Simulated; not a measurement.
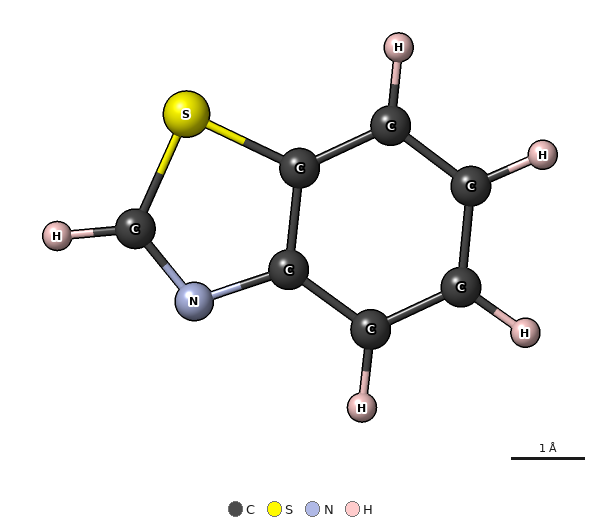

Figure 1. The input geometry (ball-and-stick view, seen on its broad side).

# Molecular dynamics, with input and output: C₇H₅NS (part 1 of 3)

C₇H₅NS, computed with RKS PBE/def2-SVP.

The geometry comes from this level: PBE0-D4/def2-TZVP.

**Log**
```
Functional definition: PBE
  name "PBE"
  cite "Perdew, Burke & Ernzerhof, Phys. Rev. Lett. 77, 3865 (1996) doi:10.1103/PhysRevLett.77.3865"
  parent pbe
  parameter kappa = 0.804
  parameter beta = 0.06672455060314922
  exchange = pbe_x(kappa = kappa, mu = beta*pi^2/3)
  correlation = pbe_c(beta = beta)
1773 factors; their error is unknown
mean field evaluation 1: about -19622.0622 eV, gradient 8.1e1 eV
mean field evaluation 2: about -19523.7995 eV, gradient 2.0e2 eV
mean field evaluation 4: about -19638.4721 eV, gradient 3.1e1 eV
mean field evaluation 8: about -19640.6420 eV, gradient 5.0e-1 eV
mean field evaluation 16: about -19640.5165 eV, gradient 7.7e-3 eV
mean field -19640.51654755 eV, -721.7756703023 hartree, gradient 5.3e-5 eV, S^2 0.000000; 0 other end points of the search recorded, 0 dependent functions left out
the calculation of the forces begins
reference -19640.51658046 eV, -721.7756715115 hartree; 35, 35 occupied and 120, 120 virtual orbitals, 1773 factors
md step     0: t =     0.00 fs  T =   700.0 K  F+E_penalty+E_count = -19640.51654755 eV  E_kin = 1.085784 eV  conserved = -19639.43076356 eV  (34 SCF iters)
these checks for a lower state are left out or cut short: starts, cluster_reference, orbital_swaps, neighbouring_geometries, increment
1773 factors; their error is unknown
mean field -19640.44747307 eV, -721.7731318620 hartree, gradient 1.4e-5 eV, S^2 0.000000; 0 other end points of the search recorded, 0 dependent functions left out
the calculation of the forces begins
reference -19640.44750583 eV, -721.7731330657 hartree; 35, 35 occupied and 120, 120 virtual orbitals, 1773 factors
md step     1: t =     0.50 fs  T =   655.9 K  F+E_penalty+E_count = -19640.44747307 eV  E_kin = 1.017452 eV  conserved = -19639.43002065 eV  (34 SCF iters)
[... from here on the SCF iterations and repeated set-up lines of each step are left out, up to the last step ...]
md step     2: t =     1.00 fs  T =   575.8 K  F+E_penalty+E_count = -19640.32036785 eV  E_kin = 0.893174 eV  conserved = -19639.42719428 eV  (34 SCF iters)
md step     3: t =     1.50 fs  T =   488.7 K  F+E_penalty+E_count = -19640.18154455 eV  E_kin = 0.758091 eV  conserved = -19639.42345374 eV  (34 SCF iters)
md step     4: t =     2.00 fs  T =   430.4 K  F+E_penalty+E_count = -19640.08882491 eV  E_kin = 0.667564 eV  conserved = -19639.42126097 eV  (34 SCF iters)
md step     5: t =     2.50 fs  T =   421.1 K  F+E_penalty+E_count = -19640.07545038 eV  E_kin = 0.653213 eV  conserved = -19639.42223715 eV  (34 SCF iters)
md step     6: t =     3.00 fs  T =   452.4 K  F+E_penalty+E_count = -19640.12705869 eV  E_kin = 0.701658 eV  conserved = -19639.42540019 eV  (34 SCF iters)
md step     7: t =     3.50 fs  T =   494.5 K  F+E_penalty+E_count = -19640.19541256 eV  E_kin = 0.767094 eV  conserved = -19639.42831880 eV  (34 SCF iters)
md step     8: t =     4.00 fs  T =   518.4 K  F+E_penalty+E_count = -19640.23351944 eV  E_kin = 0.804055 eV  conserved = -19639.42946478 eV  (34 SCF iters)
md step     9: t =     4.50 fs  T =   509.7 K  F+E_penalty+E_count = -19640.21951455 eV  E_kin = 0.790617 eV  conserved = -19639.42889755 eV  (34 SCF iters)
md step    10: t =     5.00 fs  T =   470.9 K  F+E_penalty+E_count = -19640.15781986 eV  E_kin = 0.730371 eV  conserved = -19639.42744908 eV  (34 SCF iters)
md step    11: t =     5.50 fs  T =   413.8 K  F+E_penalty+E_count = -19640.06780092 eV  E_kin = 0.641916 eV  conserved = -19639.42588484 eV  (34 SCF iters)
md step    12: t =     6.00 fs  T =   353.0 K  F+E_penalty+E_count = -19639.97221300 eV  E_kin = 0.547604 eV  conserved = -19639.42460884 eV  (34 SCF iters)
md step    13: t =     6.50 fs  T =   300.9 K  F+E_penalty+E_count = -19639.89050509 eV  E_kin = 0.466776 eV  conserved = -19639.42372890 eV  (34 SCF iters)
md step    14: t =     7.00 fs  T =   266.5 K  F+E_penalty+E_count = -19639.83657068 eV  E_kin = 0.413362 eV  conserved = -19639.42320904 eV  (34 SCF iters)
md step    15: t =     7.50 fs  T =   255.2 K  F+E_penalty+E_count = -19639.81880964 eV  E_kin = 0.395805 eV  conserved = -19639.42300460 eV  (34 SCF iters)
md step    16: t =     8.00 fs  T =   269.1 K  F+E_penalty+E_count = -19639.84052651 eV  E_kin = 0.417391 eV  conserved = -19639.42313573 eV  (34 SCF iters)
md step    17: t =     8.50 fs  T =   306.8 K  F+E_penalty+E_count = -19639.89953021 eV  E_kin = 0.475837 eV  conserved = -19639.42369291 eV  (34 SCF iters)
md step    18: t =     9.00 fs  T =   362.4 K  F+E_penalty+E_count = -19639.98685290 eV  E_kin = 0.562080 eV  conserved = -19639.42477287 eV  (34 SCF iters)
md step    19: t =     9.50 fs  T =   425.0 K  F+E_penalty+E_count = -19640.08558143 eV  E_kin = 0.659219 eV  conserved = -19639.42636270 eV  (56 SCF iters)
md step    20: t =    10.00 fs  T =   479.2 K  F+E_penalty+E_count = -19640.17154435 eV  E_kin = 0.743331 eV  conserved = -19639.42821321 eV  (34 SCF iters)
md step    21: t =    10.50 fs  T =   508.0 K  F+E_penalty+E_count = -19640.21770476 eV  E_kin = 0.787956 eV  conserved = -19639.42974874 eV  (34 SCF iters)
md step    22: t =    11.00 fs  T =   498.5 K  F+E_penalty+E_count = -19640.20335836 eV  E_kin = 0.773236 eV  conserved = -19639.43012262 eV  (34 SCF iters)
md step    23: t =    11.50 fs  T =   450.1 K  F+E_penalty+E_count = -19640.12679810 eV  E_kin = 0.698186 eV  conserved = -19639.42861190 eV  (34 SCF iters)
md step    24: t =    12.00 fs  T =   380.1 K  F+E_penalty+E_count = -19640.01499370 eV  E_kin = 0.589572 eV  conserved = -19639.42542219 eV  (34 SCF iters)
md step    25: t =    12.50 fs  T =   320.0 K  F+E_penalty+E_count = -19639.91867598 eV  E_kin = 0.496416 eV  conserved = -19639.42225983 eV  (34 SCF iters)
md step    26: t =    13.00 fs  T =   299.6 K  F+E_penalty+E_count = -19639.88609077 eV  E_kin = 0.464681 eV  conserved = -19639.42141015 eV  (34 SCF iters)
md step    27: t =    13.50 fs  T =   326.5 K  F+E_penalty+E_count = -19639.93000697 eV  E_kin = 0.506479 eV  conserved = -19639.42352803 eV  (34 SCF iters)
md step    28: t =    14.00 fs  T =   381.4 K  F+E_penalty+E_count = -19640.01852432 eV  E_kin = 0.591641 eV  conserved = -19639.42688326 eV  (34 SCF iters)
md step    29: t =    14.50 fs  T =   432.2 K  F+E_penalty+E_count = -19640.09965472 eV  E_kin = 0.670429 eV  conserved = -19639.42922547 eV  (34 SCF iters)
these checks for a lower state are left out or cut short: starts, cluster_reference, orbital_swaps, neighbouring_geometries, increment
1773 factors; their error is unknown
mean field -19640.13445442 eV, -721.7616286387 hartree, gradient 1.9e-5 eV, S^2 0.000000; 0 other end points of the search recorded, 0 dependent functions left out
the calculation of the forces begins
reference -19640.13448846 eV, -721.7616298896 hartree; 35, 35 occupied and 120, 120 virtual orbitals, 1773 factors
1773 factors; their error is unknown
mean field evaluation 288: about -19640.1345 eV, gradient 3.9e-3 eV
mean field -19640.13445442 eV, -721.7616286387 hartree, gradient 1.9e-5 eV, S^2 0.000000; 1 other end points of the search recorded, 0 dependent functions left out
the calculation of the forces begins
reference -19640.13448846 eV, -721.7616298896 hartree; 35, 35 occupied and 120, 120 virtual orbitals, 1773 factors
md step    30: t =    15.00 fs  T =   454.4 K  F+E_penalty+E_count = -19640.13445442 eV  E_kin = 0.704791 eV  conserved = -19639.42966384 eV  (57 SCF iters)
```

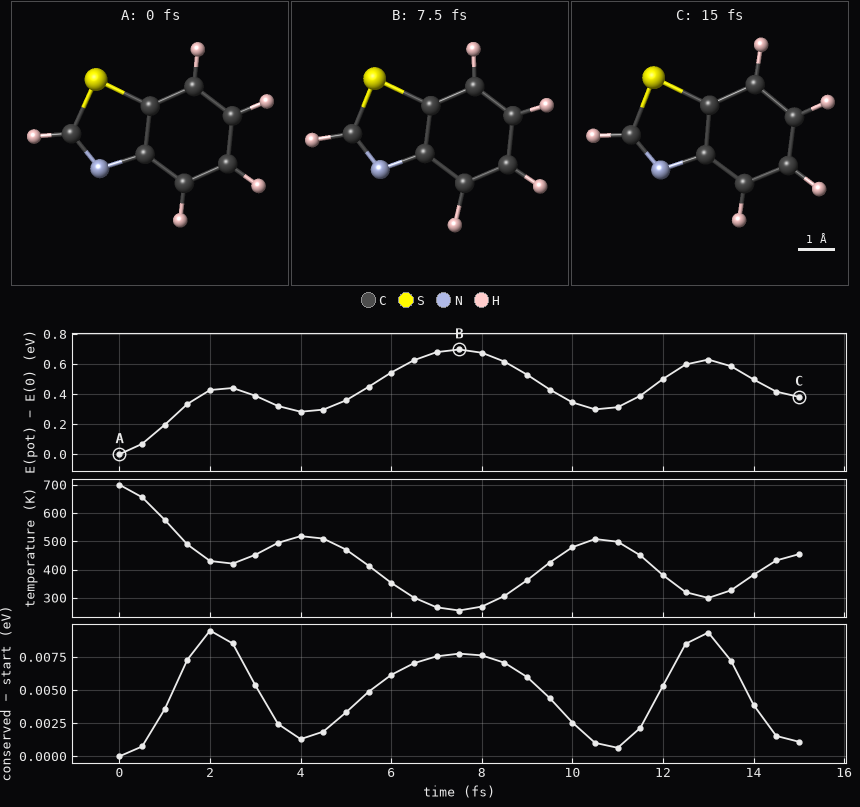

Figure 2. Frames of the molecular dynamics (ball-and-stick, seen at a tilt) above the curves, on which the letters mark them. The trajectory kept here has 31 frames over 15 fs. The temperature starts at 700 K, ranges from 255 to 700 K and averages 384 K over the second half. The potential energy ends 0.382 eV above its first value. The conserved quantity stays within 0.0095 eV. After an unweighted best fit of the last frame on the first, the root-mean-square displacement is 0.14 Å, and H12 has moved furthest (0.27 Å).

```
Total energy: -19640.13448846 eV, -721.7616298896 hartree
Atom 0 at    -0.166791    -1.921723    -0.381797 Å, force     0.091226    -0.155235    -0.303066 eV/Å
Atom 1 at     1.203559    -1.622576    -0.184316 Å, force     0.799237     1.631644     0.384647 eV/Å
Atom 2 at     1.635990    -0.229284    -0.025249 Å, force    -0.110698    -1.053171     0.839618 eV/Å
Atom 3 at     0.607356     0.721244     0.253303 Å, force     1.068592    -0.569186    -0.909791 eV/Å
Atom 4 at     0.744186     2.453725     0.651564 Å, force    -0.712873    -1.065184    -0.435010 eV/Å
Atom 5 at    -1.041936     2.507623     0.458141 Å, force     0.229710    -0.146551     0.149093 eV/Å
Atom 6 at    -1.664674     1.394668     0.177773 Å, force     0.066403     1.365388    -0.040963 eV/Å
Atom 7 at    -0.772142     0.362993     0.018351 Å, force     0.529841     0.955898    -0.037893 eV/Å
Atom 8 at    -1.145168    -0.892190    -0.440965 Å, force     1.032457    -1.444380     0.915436 eV/Å
Atom 9 at    -0.452222    -2.993446    -0.502961 Å, force     0.002971     0.493040    -0.091963 eV/Å
Atom 10 at     1.993636    -2.417699    -0.046582 Å, force    -0.715853     0.496446    -0.506232 eV/Å
Atom 11 at     2.756105     0.025256     0.014552 Å, force    -1.448535    -0.283870     0.088793 eV/Å
Atom 12 at    -1.482734     3.505826     0.584219 Å, force    -0.381074    -0.068111     0.103176 eV/Å
Atom 13 at    -2.195879    -1.084890    -0.630047 Å, force    -0.451405    -0.156726    -0.155845 eV/Å
Dipole moment:     0.238256    -0.013261     0.026467 e Å
```

**Trajectory as extended XYZ (Å, eV, eV/Å), 31 frames, from step=0 to step=30**
```
14
Properties=species:S:1:pos:R:3:forces:R:3 step=0 time_fs=0.0 energy=-19640.51655 temperature=700.0
C    -0.1310   -1.8664   -0.4361    0.0359  -0.2971  -0.0638
C     1.2123   -1.5376   -0.2253    0.0841  -0.2718  -0.0529
C     1.5883   -0.2506    0.1046    0.2836   0.1569   0.0642
C     0.5899    0.7102    0.2208    0.2969   0.1892   0.0732
S     0.7189    2.3843    0.6132    0.8797   0.6462   0.2358
C    -1.0045    2.5150    0.4678   -0.0175   0.3795   0.0840
N    -1.6425    1.4426    0.1600   -0.7800  -0.5559  -0.2052
C    -0.7656    0.3920    0.0111   -0.5689   0.2006  -0.0123
C    -1.1218   -0.9145   -0.3211   -0.2447  -0.0975  -0.0469
H    -0.3939   -2.8856   -0.6937   -0.1441  -0.5720  -0.1443
H     1.9717   -2.3047   -0.3220    0.4249  -0.4288  -0.0538
H     2.6295   -0.0003    0.2671    0.5778   0.1388   0.0900
H    -1.4858    3.4707    0.6354   -0.2566   0.6172   0.1138
H    -2.1655   -1.1550   -0.4816   -0.5710  -0.1052  -0.0818
14
Properties=species:S:1:pos:R:3:forces:R:3 step=1 time_fs=0.5 energy=-19640.44747 temperature=655.9
C    -0.1321   -1.8679   -0.4332    0.0101  -0.1592  -0.0856
C     1.2134   -1.5361   -0.2240   -0.0569  -0.6494  -0.0916
C     1.5848   -0.2527    0.0984    0.8892   0.4724   0.2135
C     0.5920    0.7070    0.2224    0.0916   0.4386   0.0635
S     0.7192    2.3868    0.6145    0.8763   0.5364   0.2073
C    -1.0039    2.5139    0.4676    0.3219  -0.3920  -0.0553
N    -1.6435    1.4414    0.1609   -0.6654  -0.6041  -0.2128
C    -0.7625    0.3932    0.0127   -0.7113  -0.0036  -0.0968
C    -1.1253   -0.9144   -0.3278    1.2053   0.3019   0.2707
H    -0.3915   -2.8879   -0.6882   -0.1561  -0.6000  -0.1389
H     1.9640   -2.3166   -0.3018    0.4164  -0.3329  -0.0781
H     2.6310    0.0203    0.2592    0.2681  -0.0362   0.0345
H    -1.4853    3.4451    0.6234   -0.6273   1.4605   0.2739
H    -2.1405   -1.1383   -0.4737   -1.8619  -0.4323  -0.3044
14
Properties=species:S:1:pos:R:3:forces:R:3 step=2 time_fs=1.0 energy=-19640.32037 temperature=575.8
C    -0.1331   -1.8694   -0.4303   -0.0313  -0.0759  -0.1232
C     1.2145   -1.5347   -0.2227   -0.1553  -1.0670  -0.1293
C     1.5814   -0.2547    0.0923    1.4869   0.7964   0.3569
C     0.5942    0.7040    0.2239   -0.1116   0.6789   0.0540
S     0.7195    2.3893    0.6158    0.8680   0.4322   0.1795
C    -1.0033    2.5127    0.4673    0.6419  -1.1082  -0.1753
N    -1.6447    1.4401    0.1617   -0.5462  -0.6393  -0.2163
C    -0.7597    0.3944    0.0143   -0.8456  -0.2015  -0.1813
C    -1.1285   -0.9142   -0.3344    2.6754   0.6754   0.5711
H    -0.3894   -2.8916   -0.6830   -0.1550  -0.5754  -0.1204
H     1.9574   -2.3293   -0.2817    0.3683  -0.1942  -0.1014
H     2.6332    0.0408    0.2514   -0.0407  -0.2201  -0.0191
H    -1.4862    3.4230    0.6120   -0.9822   2.2398   0.4117
H    -2.1199   -1.1226   -0.4665   -3.1726  -0.7411  -0.5067
14
Properties=species:S:1:pos:R:3:forces:R:3 step=3 time_fs=1.5 energy=-19640.18154 temperature=488.7
C    -0.1341   -1.8710   -0.4273   -0.0795  -0.0518  -0.1750
C     1.2156   -1.5336   -0.2215   -0.2190  -1.5018  -0.1607
C     1.5783   -0.2565    0.0862    2.0371   1.1115   0.4876
C     0.5963    0.7011    0.2255   -0.3064   0.9046   0.0440
S     0.7198    2.3919    0.6172    0.8561   0.3336   0.1526
C    -1.0025    2.5112    0.4671    0.8646  -1.6209  -0.2537
N    -1.6460    1.4387    0.1625   -0.4261  -0.6636  -0.2166
C    -0.7570    0.3955    0.0159   -0.9678  -0.3860  -0.2631
C    -1.1312   -0.9139   -0.3409    3.8687   0.9598   0.8123
H    -0.3877   -2.8967   -0.6781   -0.1423  -0.5001  -0.0902
H     1.9517   -2.3424   -0.2619    0.2926  -0.0250  -0.1270
H     2.6353    0.0608    0.2436   -0.3168  -0.4015  -0.0660
H    -1.4895    3.4063    0.6017   -1.2437   2.8117   0.5060
H    -2.1069   -1.1087   -0.4606   -4.2176  -0.9703  -0.6502
14
Properties=species:S:1:pos:R:3:forces:R:3 step=4 time_fs=2.0 energy=-19640.08882 temperature=430.4
C    -0.1352   -1.8725   -0.4245   -0.1246  -0.0842  -0.2371
C     1.2166   -1.5327   -0.2203   -0.2584  -1.9274  -0.1816
C     1.5756   -0.2582    0.0802    2.5111   1.4001   0.6008
C     0.5984    0.6983    0.2271   -0.4868   1.1104   0.0331
S     0.7202    2.3944    0.6185    0.8424   0.2404   0.1266
C    -1.0015    2.5094    0.4667    0.9138  -1.8003  -0.2759
N    -1.6473    1.4372    0.1633   -0.3088  -0.6784  -0.2147
C    -0.7544    0.3966    0.0175   -1.0746  -0.5516  -0.3389
C    -1.1331   -0.9134   -0.3473    4.4662   1.1007   0.9616
H    -0.3863   -2.9030   -0.6734   -0.1211  -0.3819  -0.0512
H     1.9466   -2.3557   -0.2423    0.2035   0.1591  -0.1568
H     2.6366    0.0799    0.2356   -0.5385  -0.5703  -0.1031
H    -1.4958    3.3963    0.5925   -1.3365   3.0498   0.5431
H    -2.1039   -1.0972   -0.4562   -4.6877  -1.0665  -0.7057
```

Time and hardware: a run of the calculation behind this (14 atoms in its input) took 1.7 min (wall time) on 2 threads of AMD EPYC 7R13. Launch command: `dft run in.yaml --threads 2 --pin off --events-out ev --progress --plain --max-ram 32768MiB --backend cpu`. The host was shared, so the time is rough. The program was a development build.
